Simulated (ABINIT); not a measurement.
# Bands of SrZrO₃ along high-symmetry lines

SrZrO₃, tetragonal, space group P4mm (No. 99); a = 4.177 Å and c = 4.275 Å. These bands were calculated in ABINIT with the PBEsol functional (a plane-wave cutoff of 980 eV). Dots are the computed points. Zero is the top of the valence band.

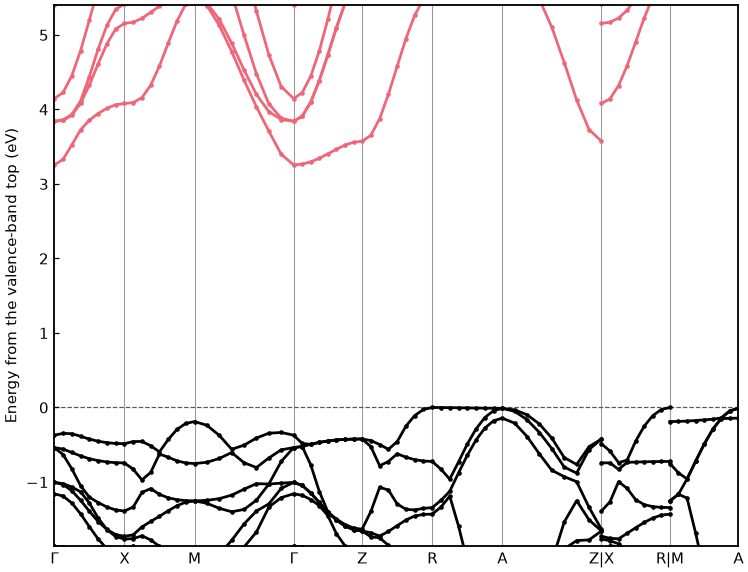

## Read from the plot

1. Where on the path is the highest filled state?
2. Where does the lowest empty state lie?
3. Is the gap on this path direct, and how large is it?

## Answers

1. At R.
2. At Γ.
3. Indirect, 3.26 eV; the smallest vertical gap is 3.63 eV.

Gaps from PBEsol tend to fall short of measured ones, often by a third or more. Whether SrZrO₃ takes this structure at room conditions isn't tested here.

Measured cost of this study's runs, whether or not they are used above (ABINIT, PBEsol, SrZrO3, 5 atoms, cutoff 36 Ha), all on 8 MPI ranks of Arm Neoverse V2, shared host:

| run | k-mesh | wall time |
| --- | --- | --- |
| SCF | 6×6×6 | 35 s |
| bands | – | 29 s |

Each time is that of one step. Some steps read the files of earlier runs, which need not all be listed here.
